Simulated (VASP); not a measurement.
## CdSe: GW quasiparticle gap

Aim: the quasiparticle gap of CdSe, and what it costs to get it. The cell is of the zinc-blende type, one of the forms listed for this formula. The start is a computed cell from the Materials Project.

Main program and level: VASP 6.6.1; PBE; plane waves and PAW (Cd_GW, Se_GW), in the first sound run; inputs show where later runs differ.

### Step 1. Set-up

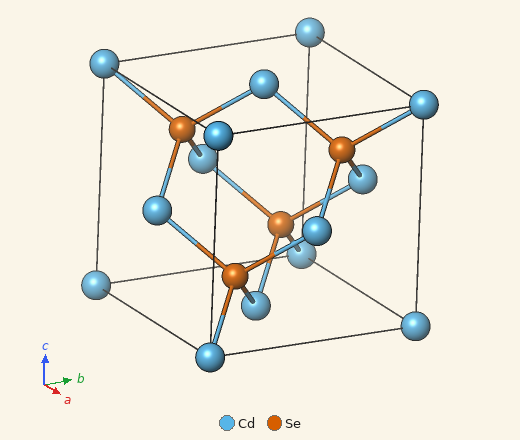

The cell as given, slightly off an axis (cadmium blue, selenium orange). This picture shows the conventional cell, with its axes. Bonds to atoms that aren't drawn are left out. Some periodic images of atoms are drawn too.

Structure file:

```cif
data_structure
_symmetry_space_group_name_H-M 'F-43m'
_symmetry_Int_Tables_number 216
_cell_length_a 6.1405
_cell_length_b 6.1405
_cell_length_c 6.1405
_cell_angle_alpha 90.000
_cell_angle_beta 90.000
_cell_angle_gamma 90.000
_cell_volume 231.54
loop_
_atom_site_label
_atom_site_type_symbol
_atom_site_symmetry_multiplicity
_atom_site_Wyckoff_symbol
_atom_site_fract_x
_atom_site_fract_y
_atom_site_fract_z
_atom_site_occupancy
Cd1 Cd 4 a 0.00000 0.00000 0.00000 1
Se1 Se 4 d 0.25000 0.25000 0.75000 1
```

### Step 2. Ground state

The orbitals come from a self-consistent PBE run with a tight EDIFF and a narrow smearing. KPOINTS_OPT adds the bands along a path, which shows whether the mesh holds the band edges.

INCAR reads:

```
SYSTEM = CdSe
PREC = Accurate
ENCUT = 300
EDIFF = 1E-08
NELM = 100
ISMEAR = 0
SIGMA = 0.01
LREAL = .FALSE.
ALGO = Normal
GGA = PE
NBANDS = 15
LORBIT = 11
LWAVE = .TRUE.
LCHARG = .FALSE.
KPAR = 4
```

POSCAR reads:

```
CdSe
1.0
    0.0000000000      3.0702711986      3.0702711986
    3.0702711986      0.0000000000      3.0702711986
    3.0702711986      3.0702711986      0.0000000000
Cd Se
1 1
Direct
    0.0000000000      0.0000000000      0.0000000000
    0.2500000000      0.2500000000      0.2500000000
```

KPOINTS reads:

```
Automatic mesh
0
Gamma
6 6 6
0 0 0
```

KPOINTS_OPT reads:

```
Line mode
12
Line-mode
Reciprocal
  0.00000000   0.00000000   0.00000000 GAMMA
  0.50000000   0.00000000   0.50000000 X

  0.50000000   0.00000000   0.50000000 X
  0.50000000   0.25000000   0.75000000 W

  0.50000000   0.25000000   0.75000000 W
  0.37500000   0.37500000   0.75000000 K

  0.37500000   0.37500000   0.75000000 K
  0.00000000   0.00000000   0.00000000 GAMMA

  0.00000000   0.00000000   0.00000000 GAMMA
  0.50000000   0.50000000   0.50000000 L

  0.50000000   0.50000000   0.50000000 L
  0.62500000   0.25000000   0.62500000 U

  0.62500000   0.25000000   0.62500000 U
  0.50000000   0.25000000   0.75000000 W

  0.50000000   0.25000000   0.75000000 W
  0.50000000   0.50000000   0.50000000 L

  0.50000000   0.50000000   0.50000000 L
  0.37500000   0.37500000   0.75000000 K

  0.62500000   0.25000000   0.62500000 U
  0.50000000   0.00000000   0.50000000 X
```

PAW data sets: Cd_GW and Se_GW (PBE family, release 64).

Started as:

```
$ mpirun -np 4 vasp_std
```

The log of the run:

```text
[banner, memory and clock lines left out]
running    4 mpi-ranks, on    1 nodes
 distrk:  each k-point on    1 cores,    4 groups
 distr:  one band on    1 cores,    1 groups

 POSCAR found type information on POSCAR CdSe
 POSCAR found :  2 types and       2 ions
 LDA part: xc-table for (Slater+PW92), standard interpolation
 POSCAR, INCAR and KPOINTS ok, starting setup
 FFT: planning ... GRIDC
 FFT: planning ... GRID_SOFT
 FFT: planning ... GRID
 WAVECAR not read
 entering main loop
       N       E                     dE             d eps       ncg     rms          rms(c)
DAV:   1     0.652408516484E+02    0.65241E+02   -0.70452E+03   568   0.739E+02
DAV:   2    -0.247869661495E+01   -0.67720E+02   -0.65774E+02   683   0.221E+02
DAV:   3    -0.586957587082E+01   -0.33909E+01   -0.33827E+01   699   0.473E+01
DAV:   4    -0.590824914828E+01   -0.38673E-01   -0.38669E-01   690   0.447E+00
DAV:   5    -0.590987802392E+01   -0.16289E-02   -0.16289E-02   699   0.971E-01    0.572E+00
DAV:   6    -0.554263854823E+01    0.36724E+00   -0.51808E-01   620   0.870E+00    0.448E+00
DAV:   7    -0.551880182882E+01    0.23837E-01   -0.21046E-01   550   0.298E+00    0.172E+00
DAV:   8    -0.551846698173E+01    0.33485E-03   -0.21109E-02   679   0.167E+00    0.281E-01
DAV:   9    -0.551838981555E+01    0.77166E-04   -0.34384E-03   580   0.770E-01    0.687E-02
DAV:  10    -0.551833390657E+01    0.55909E-04   -0.28623E-04   657   0.211E-01    0.524E-02
DAV:  11    -0.551836942420E+01   -0.35518E-04   -0.20139E-04   553   0.133E-01    0.312E-02
DAV:  12    -0.551836747874E+01    0.19455E-05   -0.22270E-05   634   0.466E-02    0.100E-02
DAV:  13    -0.551836717710E+01    0.30164E-06   -0.18534E-06   686   0.870E-03    0.302E-03
DAV:  14    -0.551836750725E+01   -0.33015E-06   -0.14039E-06   578   0.779E-03    0.256E-03
DAV:  15    -0.551836751737E+01   -0.10120E-07   -0.55386E-08   714   0.219E-03    0.384E-04
DAV:  16    -0.551836759194E+01   -0.74567E-07   -0.30194E-08   585   0.858E-04    0.432E-04
DAV:  17    -0.551836757675E+01    0.15196E-07   -0.45628E-09   443   0.678E-04    0.270E-05
DAV:  18    -0.551836757453E+01    0.22110E-08   -0.62464E-10   373   0.290E-04
   1 F= -.55183676E+01 E0= -.55183676E+01  d E =-.925901E-12
 Start KPOINTS_OPT (optional k-point list driver)
k-point batch [1-16\120]
       N       E                     dE             ncg
DAV:   1    -0.502326747551E+02   -0.46526E+04      552
DAV:   2    -0.116731820226E+04   -0.11171E+04      683
DAV:   3    -0.122215413083E+04   -0.54836E+02      699
DAV:   4    -0.122285867196E+04   -0.70454E+00      655
DAV:   5    -0.122288266659E+04   -0.23995E-01      706
DAV:   6    -0.122288289603E+04   -0.22944E-03      669
DAV:   7    -0.122288290210E+04   -0.60661E-05      711
DAV:   8    -0.122288290220E+04   -0.99117E-07      676
DAV:   9    -0.122288290220E+04   -0.44879E-08      507
[...]
k-point batch [113-120\120]
       N       E                     dE             ncg
DAV:   1     0.366777933856E+04   -0.37423E+04      296
DAV:   2     0.318343056241E+04   -0.48435E+03      345
DAV:   3     0.316049012393E+04   -0.22940E+02      353
DAV:   4     0.316025566522E+04   -0.23446E+00      317
DAV:   5     0.316024681889E+04   -0.88463E-02      374
DAV:   6     0.316024677307E+04   -0.45821E-04      324
DAV:   7     0.316024677185E+04   -0.12164E-05      381
DAV:   8     0.316024677184E+04   -0.62064E-08      307
 writing wavefunctions
```

Run time: 16 s. Hardware: 4 MPI ranks of Intel Xeon Platinum 8488C (Sapphire Rapids), shared host; peak memory 0.62 GiB; 61 s of CPU time.

The logs omit lines about the potential files and the build; timing stands in the text.

Parts of OUTCAR (step 2):

```text
ion  position               nearest neighbor table
   1  0.000  0.000  0.000-   2 2.66   2 2.66   2 2.66   2 2.66
   2  0.250  0.250  0.250-   1 2.66   1 2.66   1 2.66   1 2.66

  LATTYP: Found a face centered cubic cell.
 ALAT       =     6.1405423972

 Subroutine GETGRP returns: Found 24 space group operations
 (whereof 24 operations were pure point group operations)

The static configuration has the point symmetry T_d .

 Found     16 irreducible k-points:

   k-points           NKPTS =     16   k-points in BZ     NKDIM =     16   number of bands    NBANDS=     15

   dimension x,y,z NGX =    28 NGY =   28 NGZ =   28
   dimension x,y,z NGXF=    56 NGYF=   56 NGZF=   56

   ENCUT  =  300.0 eV  22.05 Ry    4.70 a.u.   6.13  6.13  6.13*2*pi/ulx,y,z

   NELECT =      18.0000    total number of electrons

 k-points in reciprocal lattice and weights: Automatic mesh
   0.00000000  0.00000000  0.00000000       0.005
   0.16666667  0.00000000  0.00000000       0.037
   0.33333333  0.00000000  0.00000000       0.037
   0.50000000  0.00000000  0.00000000       0.019
   0.16666667  0.16666667  0.00000000       0.028
   0.33333333  0.16666667  0.00000000       0.111
   0.50000000  0.16666667  0.00000000       0.111
  -0.33333333  0.16666667  0.00000000       0.111
  -0.16666667  0.16666667  0.00000000       0.056
[...]
-0.33333333  0.33333333  0.16666667       0.111
  -0.33333333  0.50000000  0.16666667       0.056

 average (electrostatic) potential at core
       1 -69.6525       2 -55.4740

 E-fermi :   1.9041

 k-point     1 :       0.0000    0.0000    0.0000
  band No.  band energies     occupation
    ...
      5      -5.6207      2.00000
      6      -5.6207      2.00000
      7       1.8614      2.00000
      8       1.8614      2.00000
      9       1.8614      2.00000
     10       2.3946      0.00000
     11       7.7894      0.00000
     12       7.7894      0.00000
     13       7.7894      0.00000
     14      11.5183      0.00000
    ...

 k-point     2 :       0.1667    0.0000    0.0000
  band No.  band energies     occupation
    ...
      5      -5.6213      2.00000
      6      -5.6213      2.00000
      7       0.1922      2.00000
      8       1.6631      2.00000
      9       1.6631      2.00000
     10       3.7016      0.00000
     11       7.5350      0.00000
     12       8.1006      0.00000
     13       8.1006      0.00000
     14      11.9489      0.00000
    ...

 k-point     3 :       0.3333    0.0000    0.0000
  band No.  band energies     occupation
    ...
      5      -5.6113      2.00000
      6      -5.5990      2.00000
      7      -1.5464      2.00000
      8       1.3112      2.00000
      9       1.3112      2.00000
     10       4.2144      0.00000
     11       8.3412      0.00000
     12       8.3485      0.00000
     13       8.3485      0.00000
     14      11.6408      0.00000
    ...

  Total        0.4300460      0.4300460      0.4300460     -0.0000000     -0.0000000     -0.0000000
  in kB       11.9032420     11.9032420     11.9032420     -0.0000000     -0.0000000     -0.0000000
  external PRESSURE =      11.9032420 kB  Pullay stress =       0.0000000 kB

  energy-cutoff  :      300.00
  volume of cell :       57.88
      direct lattice vectors                 reciprocal lattice vectors
     0.000000000  3.070271199  3.070271199    -0.162852063  0.162852063  0.162852063
     3.070271199  0.000000000  3.070271199     0.162852063 -0.162852063  0.162852063
     3.070271199  3.070271199  0.000000000     0.162852063  0.162852063 -0.162852063

 POSITION                                       TOTAL-FORCE (eV/Angst)
 -----------------------------------------------------------------------------------
      0.00000      0.00000      0.00000        -0.000000     -0.000000     -0.000000
      1.53514      1.53514      1.53514         0.000000      0.000000      0.000000
 -----------------------------------------------------------------------------------
    total drift:                                0.000001      0.000001      0.000001

  FREE ENERGIE OF THE ION-ELECTRON SYSTEM (eV)
  ---------------------------------------------------
  free  energy   TOTEN  =        -5.5183675745 eV

  energy  without entropy=       -5.5183675745  energy(sigma->0) =       -5.51836757

 total charge
# of ion       s       p       d       f       tot
--------------------------------------------------
    1        0.513   0.388   9.686   0.017  10.603
    2        1.433   2.343   0.020   0.000   3.796
--------------------------------------------------
tot          1.945   2.730   9.706   0.017  14.398

[... 3 further parts left out ...]
```

Numbers from this step:

```yaml
free_energy_toten: -5.518 eV
fermi_energy: 1.904 eV
pressure: 1.190 GPa
least_gap_on_mesh_and_path: 0.5332 eV
least_direct_gap_on_mesh_and_path: 0.5332 eV
```

The highest empty bands on the path are converged less tightly, to about 0.1 eV. Electronic bands along the path, in eV, zero at the valence-band top; v1 is the highest filled band, c1 the lowest empty one:

```tsv
point	v4	v3	v2	v1	c1	c2	c3	c4
Γ	-7.48	0.00	0.00	0.00	0.53	5.93	5.93	5.93
X	-7.15	-3.95	-1.76	-1.76	3.19	3.73	8.95	10.04
W	-7.03	-3.86	-2.13	-2.09	4.90	5.21	6.40	7.60
K	-7.07	-3.89	-2.40	-1.44	3.71	5.08	8.18	8.50
Γ	-7.48	0.00	0.00	0.00	0.53	5.93	5.93	5.93
L	-7.21	-4.22	-0.71	-0.71	2.34	6.43	6.43	7.32
U	-7.07	-3.89	-2.40	-1.44	3.71	5.08	8.18	8.50
W	-7.03	-3.86	-2.13	-2.09	4.90	5.21	6.40	7.60
L	-7.21	-4.22	-0.71	-0.71	2.34	6.43	6.43	7.32
K	-7.07	-3.89	-2.40	-1.44	3.71	5.08	8.18	8.50
jump to U	-7.07	-3.89	-2.40	-1.44	3.71	5.08	8.18	8.50
X	-7.15	-3.95	-1.76	-1.76	3.19	3.73	8.95	10.04
```

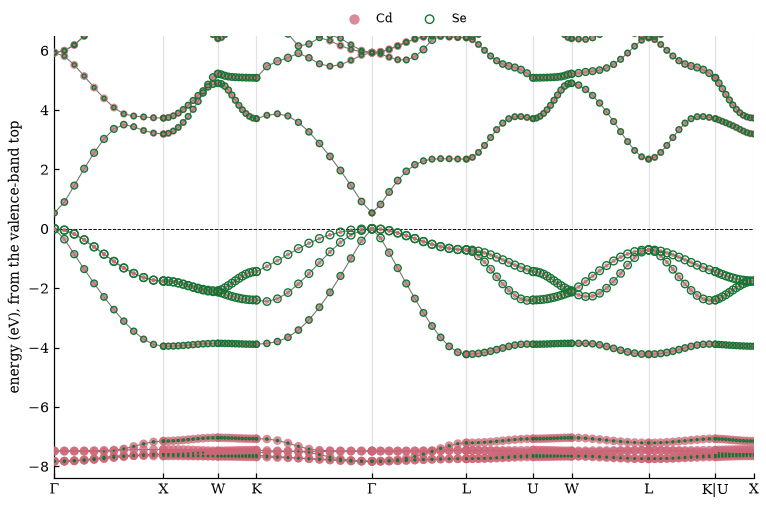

Electronic bands along the path; dots are coloured as in the legend, and their area grows with the weight.

The cell has a gap of 0.533 eV on mesh and path. Spin-orbit coupling is left out, which can shift or reorder these edges.

### Step 3. Empty bands

The next step needs empty bands that the ground-state run didn't converge, so the Hamiltonian is diagonalised exactly for NBANDS bands, in a single step. LOPTICS writes the k-derivatives of the orbitals (WAVEDER), which give the long-wavelength limit of the screening.

INCAR reads:

```
SYSTEM = CdSe
PREC = Accurate
ENCUT = 300
ISMEAR = 0
SIGMA = 0.01
LREAL = .FALSE.
GGA = PE
NBANDS = 320
ALGO = Exact
NELM = 1
LWAVE = .TRUE.
LCHARG = .FALSE.
LOPTICS = .TRUE.
NEDOS = 1000
CSHIFT = 0.1
```

POSCAR is that of step 2.

KPOINTS is that of step 2.

Started as:

```
$ mpirun -np 4 vasp_std
```

The log of the run:

```text
[banner, memory and clock lines left out]
running    4 mpi-ranks, on    1 nodes
 distrk:  each k-point on    4 cores,    1 groups
 distr:  one band on    1 cores,    4 groups

 POSCAR found type information on POSCAR CdSe
 POSCAR found :  2 types and       2 ions
 LDA part: xc-table for (Slater+PW92), standard interpolation
 found WAVECAR, reading the header
  number of bands has changed, file:    15 present:   320
  trying to continue reading WAVECAR, but it might fail
 POSCAR, INCAR and KPOINTS ok, starting setup
 FFT: planning ... GRIDC
 FFT: planning ... GRID_SOFT
 FFT: planning ... GRID
 reading WAVECAR
 random initialization beyond band           15
 the WAVECAR file was read successfully
 initial charge from wavefunction
 entering main loop
       N       E                     dE             d eps       ncg     rms          rms(c)
DIA:   1    -0.551836757540E+01   -0.55184E+01    0.00000E+00     0   0.000E+00
   1 F= -.55183676E+01 E0= -.55183676E+01  d E =-.114290E-17
 writing wavefunctions
 optical routines
 imaginary and real dielectric function
 recalculating local potential from charge density
 direction            1
 direction            2
 direction            3
```

The job ended after 11 s (4 MPI ranks; peak memory 0.72 GiB).

From OUTCAR (step 3):

```text
The static configuration has the point symmetry T_d .

 Found     16 irreducible k-points:

   k-points           NKPTS =     16   k-points in BZ     NKDIM =     16   number of bands    NBANDS=    320

   NELECT =      18.0000    total number of electrons

 E-fermi :   1.9178

 k-point     5 :       0.1667    0.1667    0.0000
  band No.  band energies     occupation
    ...
      5      -5.6361      2.00000
      6      -5.6071      2.00000
      7       0.1807      2.00000
      8       1.3356      2.00000
      9       1.3356      2.00000
     10       4.2464      0.00000
     11       6.7427      0.00000
     12       8.5978      0.00000
     13       8.5978      0.00000
     14      10.4439      0.00000
    ...

  Total        0.4300099      0.4300099      0.4300099      0.0000000     -0.0000000      0.0000000
  in kB       11.9022444     11.9022444     11.9022444      0.0000000     -0.0000000      0.0000000
  external PRESSURE =      11.9022444 kB  Pullay stress =       0.0000000 kB

  FREE ENERGIE OF THE ION-ELECTRON SYSTEM (eV)
  ---------------------------------------------------
  free  energy   TOTEN  =        -5.5183675754 eV

  energy  without entropy=       -5.5183675754  energy(sigma->0) =       -5.51836758

 plasma frequency squared (from intraband transitions) (eV^2)
  --------------------------------------------------------------------------------------
       0.000       0.000      -0.000
       0.000       0.000       0.000
      -0.000       0.000       0.000

[... 14 parts as in an earlier step ...]
```

WAVECAR now holds 320 bands for 18 electrons. Its independent-particle dielectric tensor has xx, yy, zz = 23.3, 23.3, 23.3 on this mesh, which isn't tested for convergence in mesh or bands and lacks local fields.

[end of part 1 of 6]

[Lines on the potential files, build, host, timing and source positions are cut from VASP's logs without a mark.]

[Logs are printed without paths, hosts, clocks, repeated set-up lines and the standing remarks that a program may print on its own settings, such as how far it seeks lower states.]

[Hosts, paths, dates, database ids (printed as entryN), source tags and the programs' standing remarks are cut or masked in the printed files.]

[Pressures printed for these runs are not shown converged in the cutoff: they can be off by several GPa and have the wrong sign.]

[In band tables of VASP the shares of atoms and orbitals are scaled to a sum of 1 inside the atoms' spheres.]
